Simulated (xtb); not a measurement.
# GFN2-xTB run of SOF2 (thionyl fluoride)

Aim: a geometry optimisation of SOF2 (thionyl fluoride). 

Program for the calculation: xtb 6.7.1 later snapshot.

1 further run of the same task is left out (set aside as unsound or not needed).

**Measured values to compare with.**

From NIST CCCBDB, for the gas: mean polarisability 26.5 bohr³.

The results are compared with them further down.

## (1) The system as given

SOF2 has 4 atoms, charge 0, and is taken as a singlet. SMILES: `O=S(F)F`. The coordinates come from a PBE0-D4/def2-TZVP relaxation. The run starts from this shape.

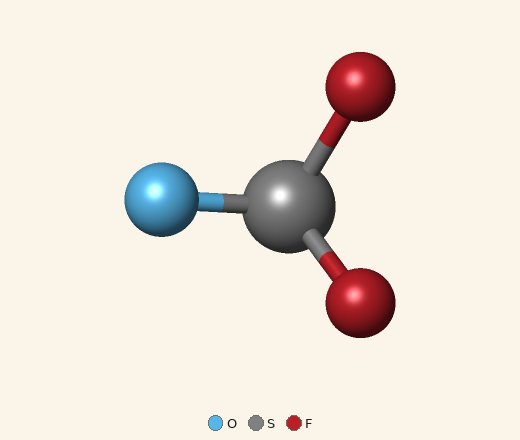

Viewed from a chosen angle; oxygen blue, sulfur grey, fluorine red.

## (2) A geometry optimisation at GFN2-xTB

input.inp

```
$chrg 0
$spin 0
$end
```

geom.xyz

```xyz
4
F2OS
O      0.93240000     0.06660000    -1.01780000
S     -0.15130000    -0.42620000    -0.24570000
F     -1.12440000     0.80420000     0.00040000
F      0.34330000    -0.44460000     1.26310000
```

On the command line:

```console
$ xtb geom.xyz -I input.inp --gfn 2 --opt vtight | tee xtb.out
```

Log:

```text
* xtb version 6.7.1
   ID    Z sym.   atoms
    1    8 O      1
    2   16 S      2
    3    9 F      3, 4

           -------------------------------------------------
          |                Calculation Setup                |
           -------------------------------------------------

          program call               : xtb geom.xyz -I input.inp --gfn 2 --opt vtight
          coordinate file            : geom.xyz
          omp threads                :                     1

           -------------------------------------------------
          |                 G F N 2 - x T B                 |
           -------------------------------------------------

      * Hamiltonian:
        H0-scaling (s, p, d)           1.850000    2.230000    2.230000
        zeta-weighting                 0.500000
      * Dispersion:
        s8                             2.700000
        a1                             0.520000
        a2                             5.000000
        s9                             5.000000
      * Repulsion:
        kExp                           1.500000    1.000000
        rExp                           1.000000
      * Coulomb:
        alpha                          2.000000
        third order                    shell-resolved
        anisotropic                    true
        a3                             3.000000
        a5                             4.000000
        cn-shift                       1.200000
        cn-exp                         4.000000
        max-rad                        5.000000

          ...................................................
          :                      SETUP                      :
          :.................................................:
          :  # basis functions                  22          :
          :  # atomic orbitals                  21          :
          :  # shells                            9          :
          :  # electrons                        26          :
          :  max. iterations                   250          :
          :  Hamiltonian                  GFN2-xTB          :
          :  restarted?                      false          :
          :  GBSA solvation                  false          :
          :  PC potential                    false          :
          :  electronic temp.          300.0000000     K    :
          :  accuracy                    1.0000000          :
          :  -> integral cutoff          0.2500000E+02      :
          :  -> integral neglect         0.1000000E-07      :
          :  -> SCF convergence          0.1000000E-05 Eh   :
          :  -> wf. convergence          0.1000000E-03 e    :
          :  Broyden damping             0.4000000          :
          :  net charge                          0          :
          :  unpaired electrons                  0          :
          ...................................................

 iter      E             dE          RMSdq      gap      omega  full diag
   1    -16.8376427 -0.168376E+02  0.111E+01    6.91       0.0  T
   2    -16.8494373 -0.117945E-01  0.571E+00    6.33       1.0  T
   3    -16.8520275 -0.259021E-02  0.146E+00    6.06       1.0  T
[... 7 lines of this table left out ...]
  11    -16.8526869 -0.101338E-09  0.130E-04    6.22     384.1  T

   *** convergence criteria satisfied after 11 iterations ***

         #    Occupation            Energy/Eh            Energy/eV
      -------------------------------------------------------------
         1        2.0000           -0.8714128             -23.7123
       ...           ...                  ...                  ...
         7        2.0000           -0.5664430             -15.4137
         8        2.0000           -0.5446451             -14.8205
         9        2.0000           -0.5444431             -14.8151
[... 8 lines of this table left out ...]
        18                          0.1028928               2.7999
       ...                                ...                  ...
        21                          1.1371433              30.9432
      -------------------------------------------------------------
                  HL-Gap            0.2284816 Eh            6.2173 eV
             Fermi-level           -0.3452477 Eh           -9.3947 eV

 SCC (total)                   0 d,  0 h,  0 min,  0.004 sec
 SCC setup                      ...        0 min,  0.000 sec (  2.054%)
 Dispersion                     ...        0 min,  0.000 sec (  0.547%)
 classical contributions        ...        0 min,  0.000 sec (  0.132%)
 integral evaluation            ...        0 min,  0.001 sec ( 13.721%)
 iterations                     ...        0 min,  0.002 sec ( 58.750%)
 molecular gradient             ...        0 min,  0.001 sec ( 21.057%)
 printout                       ...        0 min,  0.000 sec (  2.976%)

[... 3 lines left out ...]
         :: total energy             -16.817118353199 Eh    ::
[... 32 lines left out ...]
          :   energy convergence         0.1000000E-06 Eh   :
          :   grad. convergence          0.2000000E-03 Eh/α :
[... 25 lines left out ...]
 * total energy  :   -16.8171184 Eh     change       -0.5865530E-11 Eh
[... 16 lines left out ...]
 * total energy  :   -16.8198124 Eh     change       -0.2694063E-02 Eh
[... 16 lines left out ...]
 * total energy  :   -16.8223686 Eh     change       -0.2556183E-02 Eh
[... 17 lines left out ...]
 * total energy  :   -16.8224586 Eh     change       -0.8996653E-04 Eh
[... 17 lines left out ...]
 * total energy  :   -16.8224742 Eh     change       -0.1567338E-04 Eh
[... 17 lines left out ...]
 * total energy  :   -16.8224794 Eh     change       -0.5141958E-05 Eh
[... 16 lines left out ...]
 * total energy  :   -16.8224803 Eh     change       -0.9249819E-06 Eh
[... 15 lines left out ...]
 * total energy  :   -16.8224806 Eh     change       -0.2802324E-06 Eh
[... 15 lines left out ...]
 * total energy  :   -16.8224806 Eh     change       -0.5861436E-07 Eh
[... 4 lines left out ...]
   *** GEOMETRY OPTIMIZATION CONVERGED AFTER 9 ITERATIONS ***
[... 2 lines left out ...]
 total energy gain   :        -0.0053623 Eh       -3.3649 kcal/mol
[... 15 lines left out ...]
 final structure:
[... 22 lines left out ...]
          |                Final Singlepoint                |
[... 18 lines left out ...]
          :  -> SCF convergence          0.1000000E-05 Eh   :
          :  -> wf. convergence          0.1000000E-03 e    :
[... 5 lines left out ...]
 iter      E             dE          RMSdq      gap      omega  full diag
   1    -16.8551258 -0.168551E+02  0.273E-05    6.00       0.0  T
   2    -16.8551258 -0.103029E-12  0.181E-05    6.00    2763.2  T
   3    -16.8551258 -0.781597E-13  0.475E-06    6.00   10531.4  T

   *** convergence criteria satisfied after 3 iterations ***

         #    Occupation            Energy/Eh            Energy/eV
      -------------------------------------------------------------
         1        2.0000           -0.8580013             -23.3474
       ...           ...                  ...                  ...
         7        2.0000           -0.5536881             -15.0666
         8        2.0000           -0.5289142             -14.3925
         9        2.0000           -0.5261293             -14.3167
[... 8 lines of this table left out ...]
        18                          0.0853593               2.3227
       ...                                ...                  ...
        21                          1.1253219              30.6216
      -------------------------------------------------------------
                  HL-Gap            0.2206672 Eh            6.0047 eV
             Fermi-level           -0.3601569 Eh           -9.8004 eV

 SCC (total)                   0 d,  0 h,  0 min,  0.002 sec
 SCC setup                      ...        0 min,  0.000 sec (  3.868%)
 Dispersion                     ...        0 min,  0.000 sec (  0.640%)
 classical contributions        ...        0 min,  0.000 sec (  0.299%)
 integral evaluation            ...        0 min,  0.000 sec ( 24.697%)
 iterations                     ...        0 min,  0.000 sec ( 26.384%)
 molecular gradient             ...        0 min,  0.001 sec ( 40.094%)
 printout                       ...        0 min,  0.000 sec (  3.273%)

         :::::::::::::::::::::::::::::::::::::::::::::::::::::
         ::                     SUMMARY                     ::
         :::::::::::::::::::::::::::::::::::::::::::::::::::::
         :: total energy             -16.822480644912 Eh    ::
         :: gradient norm              0.000081540271 Eh/a0 ::
         :: HOMO-LUMO gap              6.004659585194 eV    ::
         ::.................................................::
         :: SCC energy               -16.855125747048 Eh    ::
         :: -> isotropic ES            0.048341951597 Eh    ::
         :: -> anisotropic ES          0.003491280874 Eh    ::
         :: -> anisotropic XC         -0.002153982294 Eh    ::
         :: -> dispersion             -0.001788466652 Eh    ::
         :: repulsion energy           0.032645102136 Eh    ::
         :: add. restraining           0.000000000000 Eh    ::
         :: total charge              -0.000000000000 e     ::
         :::::::::::::::::::::::::::::::::::::::::::::::::::::

           -------------------------------------------------
          |                Property Printout                |
           -------------------------------------------------

    * Orbital Energies and Occupations

         #    Occupation            Energy/Eh            Energy/eV
      -------------------------------------------------------------
         1        2.0000           -0.8580013             -23.3474
         2        2.0000           -0.8197195             -22.3057
         3        2.0000           -0.7785671             -21.1859
[... 17 lines of this table left out ...]
        21                          1.1253219              30.6216
      -------------------------------------------------------------
                  HL-Gap            0.2206672 Eh            6.0047 eV
             Fermi-level           -0.3601569 Eh           -9.8004 eV

     #   Z          covCN         q      C6AA      α(0)
     1   8          0.860    -0.529    24.439     6.628
     2  16          2.430     1.273    99.168    16.761
     3   9          0.785    -0.372    13.173     4.287
     4   9          0.785    -0.372    13.173     4.287

 Mol. C6AA /au·bohr⁶  :        479.723917
 Mol. C8AA /au·bohr⁸  :      14536.211059
 Mol. α(0) /au        :         31.962994

Wiberg/Mayer (AO) data.
largest (>0.10) Wiberg bond orders for each atom

 ---------------------------------------------------------------------------
     #   Z sym  total        # sym  WBO       # sym  WBO       # sym  WBO
 ---------------------------------------------------------------------------
     1   8      2.105 --     2      1.980
     2  16      3.847 --     1      1.980     3      0.934     4      0.934
     3   9      1.019 --     2      0.934
     4   9      1.019 --     2      0.934
 ---------------------------------------------------------------------------

Topologies differ in total number of bonds
Writing topology from bond orders to xtbtopo.mol

molecular dipole:
                 x           y           z       tot (Debye)
 q only:       -0.698      -1.385      -0.559
   full:       -0.636      -1.204      -0.451       3.646
molecular quadrupole (traceless):
                xx          xy          yy          xz          yz          zz
 q only:       -1.425       2.529       3.437       2.087       2.221      -2.011
  q+dip:       -1.236       2.871       3.621       2.227       1.988      -2.385
   full:       -1.370       2.407       3.536       2.434       2.009      -2.166

           -------------------------------------------------
          |                Geometry Summary                 |
           -------------------------------------------------

      molecular mass/u    :       86.0609986
   center of mass at/Å    :       -0.0532834      -0.0688744      -0.0061841
  moments of inertia/u·Å² :        0.6378085E+02   0.6417918E+02   0.1098368E+03
rotational constants/cm⁻¹ :        0.2643056E+00   0.2626651E+00   0.1534789E+00

 * 1 selected distances

     #   Z          #   Z                                           value/Å
     1   8          2  16                                         1.4098141 (max)

 * 1 distinct bonds (by element types)

   Z      Z             #   av. dist./Å        max./Å        min./Å
   8 O   16 S           1     1.4098141     1.4098141     1.4098141

optimized geometry written to: xtbopt.xyz

           -------------------------------------------------
          | TOTAL ENERGY              -16.822480644912 Eh   |
          | GRADIENT NORM               0.000081540271 Eh/α |
          | HOMO-LUMO GAP               6.004659585194 eV   |
           -------------------------------------------------

------------------------------------------------------------------------
------------------------------------------------------------------------
 total:
 * wall-time:     0 d,  0 h,  0 min,  0.036 sec
 *  cpu-time:     0 d,  0 h,  0 min,  0.036 sec
 * ratio c/w:     1.000 speedup
 SCF:
 * wall-time:     0 d,  0 h,  0 min,  0.004 sec
 *  cpu-time:     0 d,  0 h,  0 min,  0.004 sec
 * ratio c/w:     1.000 speedup
 ANC optimizer:
 * wall-time:     0 d,  0 h,  0 min,  0.023 sec
 *  cpu-time:     0 d,  0 h,  0 min,  0.023 sec
 * ratio c/w:     0.999 speedup
```

Standard error:

```text
normal termination of xtb
```

It also wrote xtbopt.xyz:

```text
4
 energy: -16.822480644912 gnorm: 0.000081540271 xtb: 6.7.1
O            0.94372796839160        0.06034316521129       -1.03721750606159
S           -0.13434344463178       -0.43978723066520       -0.27879347519324
F           -1.16915509694095        0.84018940513202        0.00029025887193
F            0.35977057318113       -0.46074533967811        1.31572072238290
```

Run time: 0.051 s. Hardware: 1 thread of Arm Neoverse N1, shared host.

The path in brief:

```
step  energy from the first frame kept (eV)
   0                                 0.0000
   1                                -0.0733
   2                                -0.1429
   3                                -0.1453
   4                                -0.1457
   5                                -0.1459
   6                                -0.1459
   7                                -0.1459
   8                                -0.1459
```

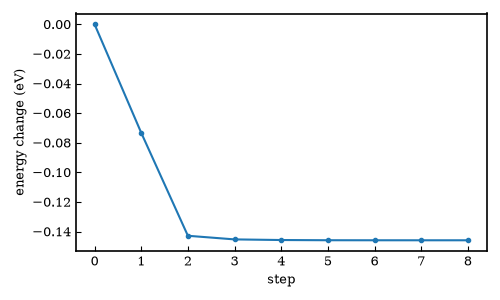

Energy along the run.

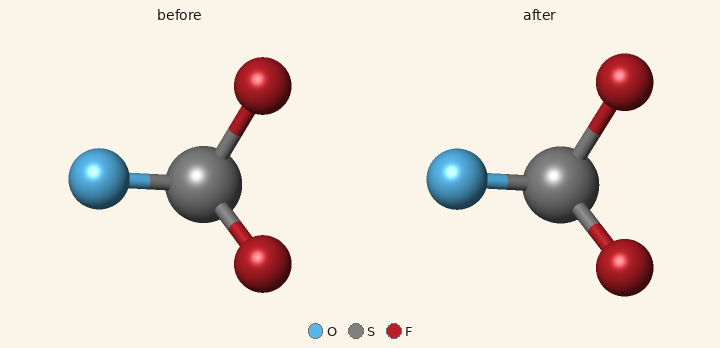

Before and after, at one scale.

After the run. Bond lengths: O1–S2 1.410 Å, S2–F3 1.669 Å, S2–F4 1.669 Å. Angles: O1–S2–F3 107.0°, O1–S2–F4 107.0°, F3–S2–F4 91.9°.

## (3) Results

Level: GFN2-xTB.

| quantity | value |
| --- | --- |
| total energy at the end | -16.82248 Eh |
| dipole moment | 3.65 D |
| HOMO energy | -12.80 eV |
| LUMO energy | -6.80 eV |
| HOMO–LUMO gap | 6.00 eV |
| dispersion energy | -4.70 kJ/mol |
| mean polarisability (D4 model) | 32.0 bohr³ |

**Reading.** At the final geometry: Bond lengths: O1–S2 1.410 Å, S2–F3 1.669 Å, S2–F4 1.669 Å. Angles: O1–S2–F3 107.0°, O1–S2–F4 107.0°, F3–S2–F4 91.9°. The optimisation took 9 steps and changed the energy by -0.146 eV. The measured mean polarisability is 26.5 bohr³ (NIST CCCBDB); the computed value is 5.5 bohr³ (21 %) too high.
